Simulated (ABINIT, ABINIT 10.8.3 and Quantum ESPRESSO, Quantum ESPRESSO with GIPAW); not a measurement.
## Shieldings in Li2Se in space group Fm-3m from a nuclear dipole's orbital moment

Aim: the absolute shielding of each site of Li2Se in space group Fm-3m by linear response (GIPAW) and by the converse method, at several levels, with their costs.

Calculated with ABINIT 10.8.3 and Quantum ESPRESSO with GIPAW; DFT, plane-wave PAW; levels as the steps name them.

## (1) The structure

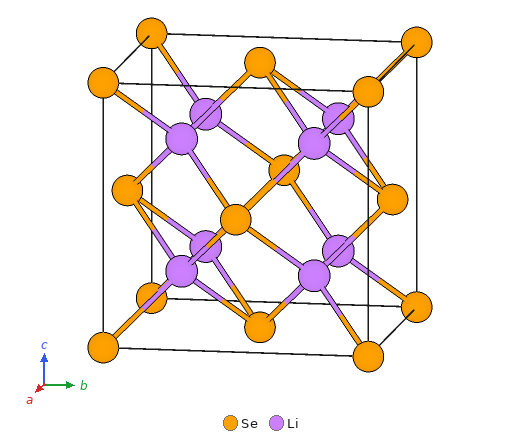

The cell as given, slightly off an axis (selenium orange, lithium purple). This picture shows the conventional cell, with its axes. Some periodic images of atoms are drawn too.

## (2) GIPAW: ground state

The first road is linear response to a uniform field, which keeps the symmetry and yields every site at once.

A patched development version of Quantum ESPRESSO; PAW files made with ld1.x from the pslibrary 1.0.0 recipes.

scf.in reads:

```
&control
  calculation = 'scf'
  prefix = 'x'
  outdir = './tmp/'
  pseudo_dir = './'
/
&system
  ibrav = 0
  nat = 3
  ntyp = 2
  ecutwfc = 65
  ecutrho = 390
  nbnd = 13
/
&electrons
  conv_thr = 1.0d-10
  mixing_beta = 0.7
  electron_maxstep = 100
/
ATOMIC_SPECIES
  Se 78.971 Se.pbe-dn-kjpaw_psl.1.0.0-gipaw.UPF
  Li 6.940 Li.pbe-sl-kjpaw_psl.1.0.0-gipaw.UPF
CELL_PARAMETERS angstrom
  0.00000000 3.00250000 3.00250000
  3.00250000 0.00000000 3.00250000
  3.00250000 3.00250000 0.00000000
ATOMIC_POSITIONS crystal
  Se 0.00000000 0.00000000 0.00000000
  Li 0.75000000 0.75000000 0.75000000
  Li 0.25000000 0.25000000 0.25000000
K_POINTS automatic
  5 5 5 0 0 0
```

Run with:

```console
> mpirun -np 4 pw.x -nk 4 -in scf.in > scf.out
```

Numbers of over 12 decimals in the logs are rounded to 6 here.

What it wrote:

```text
using ibrav=0 with symmetry is DISCOURAGED, use correct ibrav instead

     bravais-lattice index     =            0
     lattice parameter (alat)  =       8.0241  a.u.
     unit-cell volume          =     365.3218 (a.u.)^3
     number of atoms/cell      =            3
     number of atomic types    =            2
     number of electrons       =        22.00
     number of Kohn-Sham states=           13
     kinetic-energy cutoff     =      65.0000  Ry
     charge density cutoff     =     390.0000  Ry
     scf convergence threshold =      1.0E-10
     mixing beta               =       0.7000
     number of iterations used =            8  plain     mixing
     Exchange-correlation= SLA-PW-PBX-PBC
                           (   1   4   3   4   0   0   0)
[...]
Se               16.00    78.97100     Se( 1.00)
     Li                3.00     6.94000     Li( 1.00)

     48 Sym. Ops., with inversion, found
[...]
number of k points=    10
[...]
Dense  grid:    47591 G-vectors     FFT dimensions: (  54,  54,  54)

     Smooth grid:    25893 G-vectors     FFT dimensions: (  45,  45,  45)

     Initial potential from superposition of free atoms

     starting charge      21.9907, renormalised to      22.0000
     Starting wfcs are   19 randomized atomic wfcs

     Self-consistent Calculation

     iteration #  1     ecut=    65.00 Ry     beta= 0.70
     Davidson diagonalization with overlap
     ethr =  1.00E-02,  avg # of iterations =  3.7

     Threshold (ethr) on eigenvalues was too large:
     Diagonalizing with lowered threshold

     Davidson diagonalization with overlap
     ethr =  2.87E-04,  avg # of iterations =  4.4

     total energy              =    -432.15981328 Ry
     estimated scf accuracy    <       0.05266825 Ry

     iteration #  2     ecut=    65.00 Ry     beta= 0.70
     Davidson diagonalization with overlap
     ethr =  2.39E-04,  avg # of iterations =  2.3

     total energy              =    -432.17077912 Ry
     estimated scf accuracy    <       0.00889032 Ry

     iteration #  3     ecut=    65.00 Ry     beta= 0.70
[...]
total energy              =    -432.17321500 Ry
     estimated scf accuracy    <       0.00038429 Ry

[...]
total energy              =    -432.17332897 Ry
[...]
iteration #  8     ecut=    65.00 Ry     beta= 0.70
     Davidson diagonalization with overlap
     ethr =  2.56E-12,  avg # of iterations =  5.1

     total energy              =    -432.17332897 Ry
     estimated scf accuracy    <          3.9E-10 Ry

     iteration #  9     ecut=    65.00 Ry     beta= 0.70
     Davidson diagonalization with overlap
     ethr =  1.75E-12,  avg # of iterations =  2.0

     The highest empty levels of an scf can be off by 1 eV or more

     End of self-consistent calculation
     [one-electron energies left out]

     highest occupied, lowest unoccupied level (ev):     3.0854    6.3238

!    total energy              =    -432.17332897 Ry
     total all-electron energy =     -4890.546343 Ry
     estimated scf accuracy    <          1.3E-12 Ry

     The total energy is the sum of the following terms:
     one-electron contribution =    -258.13475988 Ry
     hartree contribution      =     128.56203935 Ry
     xc contribution           =     -35.85374423 Ry
     ewald contribution        =    -126.00137725 Ry
     one-center paw contrib.   =    -140.74548695 Ry

     convergence has been achieved in   9 iterations
[...]
JOB DONE.
```

The job ended after 5.5 s (4 MPI ranks of Intel Xeon 6975P-C (Granite Rapids), shared host; peak memory 0.45 GiB; 21 s of CPU time).

## (3) GIPAW: response

nmr.in reads:

```
&inputgipaw
  job = 'nmr'
  prefix = 'x'
  tmp_dir = './tmp/'
  restart_mode = 'from_scratch'
  verbosity = 'low'
  q_gipaw = 0.01
  spline_ps = .true.
  conv_threshold = 1.0d-14
  use_nmr_macroscopic_shape = .false.
  pawproj(1) = .true.
  pawproj(2) = .true.
/
```

Run with:

```console
> mpirun -np 4 gipaw.x -in nmr.in > nmr.out
```

What it wrote:

```text
[banner, memory and clock lines left out]
[a note of our patched build left out]

     Parallelizing q-star over 1 images

     IMPORTANT: XC functional enforced from input :
     Exchange-correlation= PBE
                           (   1   4   3   4   0   0   0)
     Any further DFT definition will be discarded
     Please, verify this is what you really want

[...]
alpha_pv=     91.2023 eV

     spline_ps is .false., expect some extrapolation errors

     q-space interpolation up to    78.00 Rydberg

     GIPAW job: nmr
     NMR macroscopic correction: no
[...]
Computing the magnetic susceptibility     isolve=0    ethr=  0.1000E-13
     Starting from scratch
     k-point #    1 of    10      pool #  1    cpu time:       0.7
[...]
End of magnetic susceptibility calculation

     f-sum rule (1st term):
           -12.3131          0.0000         -0.0000
             0.0000        -12.3131         -0.0000
             0.0000         -0.0000        -12.3131

     f-sum rule (2nd term):
             0.0344         -0.0000         -0.0000
            -0.0000          0.0344         -0.0000
            -0.0000         -0.0000          0.0344

     f-sum rule (should be   -12.2388):
           -12.2787          0.0000         -0.0000
             0.0000        -12.2787         -0.0000
             0.0000         -0.0000        -12.2787

[... susceptibilities left out ...]
     Contributions to the NMR chemical shifts: -------------------------------

     Macroscopic shape contribution in ppm:                    0.00
             0.0000          0.0000          0.0000
             0.0000          0.0000          0.0000
             0.0000          0.0000          0.0000

     Core contribution in ppm:

     Atom  1  Se  pos: (  0.000000  0.000000  0.000000)  core sigma:        2630.94
     Atom  2  Li  pos: (  1.060660  1.060660  1.060660)  core sigma:           0.00
     Atom  3  Li  pos: (  0.353553  0.353553  0.353553)  core sigma:           0.00

     Bare contribution in ppm:

     Atom  1  Se  pos: (  0.000000  0.000000  0.000000)  bare sigma:          90.86
[...]
Atom  2  Li  pos: (  1.060660  1.060660  1.060660)  bare sigma:           8.92
[...]
Atom  3  Li  pos: (  0.353553  0.353553  0.353553)  bare sigma:           8.92
[...]
Diamagnetic contribution in ppm:

     Atom  1  Se  pos: (  0.000000  0.000000  0.000000)  dia sigma:         318.08
[...]
Atom  2  Li  pos: (  1.060660  1.060660  1.060660)  dia sigma:          70.41
[...]
Atom  3  Li  pos: (  0.353553  0.353553  0.353553)  dia sigma:          70.41
[...]
Paramagnetic contribution in ppm:

     Atom  1  Se  pos: (  0.000000  0.000000  0.000000)  para sigma:         231.00
[...]
Atom  2  Li  pos: (  1.060660  1.060660  1.060660)  para sigma:          -2.73
[...]
Atom  3  Li  pos: (  0.353553  0.353553  0.353553)  para sigma:          -2.73
[...]
Paramagnetic US occ-occ contribution in ppm:

     Atom  1  Se  pos: (  0.000000  0.000000  0.000000)  para_oo sigma:          -1.14
[...]
Atom  2  Li  pos: (  1.060660  1.060660  1.060660)  para_oo sigma:          -0.00
[...]
Atom  3  Li  pos: (  0.353553  0.353553  0.353553)  para_oo sigma:          -0.00
[...]
Paramagnetic US L_R Q_R contribution in ppm:

     Atom  1  Se  pos: (  0.000000  0.000000  0.000000)  para_lq sigma:        -900.54
[...]
Atom  2  Li  pos: (  1.060660  1.060660  1.060660)  para_lq sigma:          -0.13
[...]
Atom  3  Li  pos: (  0.353553  0.353553  0.353553)  para_lq sigma:          -0.13
[...]
Total NMR chemical shifts in ppm: ---------------------------------------
     (adopting the Simpson convention for anisotropy and asymmetry)-----------

     Atom  1  Se  pos: (  0.000000  0.000000  0.000000)  Total sigma:        2369.19
[...]
Se      1    anisotropy:      0.00    eta:    0.0000
[...]
Atom  2  Li  pos: (  1.060660  1.060660  1.060660)  Total sigma:          76.46
[...]
Li      2    anisotropy:      0.00    eta:    0.0000
[...]
Atom  3  Li  pos: (  0.353553  0.353553  0.353553)  Total sigma:          76.46
[...]
```

Run time: 43 s. Hardware: 4 MPI ranks; peak memory 0.35 GiB.

(Part 1 of 2 ends here.)

[Banner, clock, file and dataset-listing lines were taken out of the logs.]

[Logs are printed without paths, hosts, clocks, repeated set-up lines and the standing remarks that a program may print on its own settings, such as how far it seeks lower states.]

[Hosts, paths, dates, database ids (printed as entryN), source tags and the programs' standing remarks are cut or masked in the printed files.]

[This study's Quantum ESPRESSO runs used a patched development version (8.0dev).]
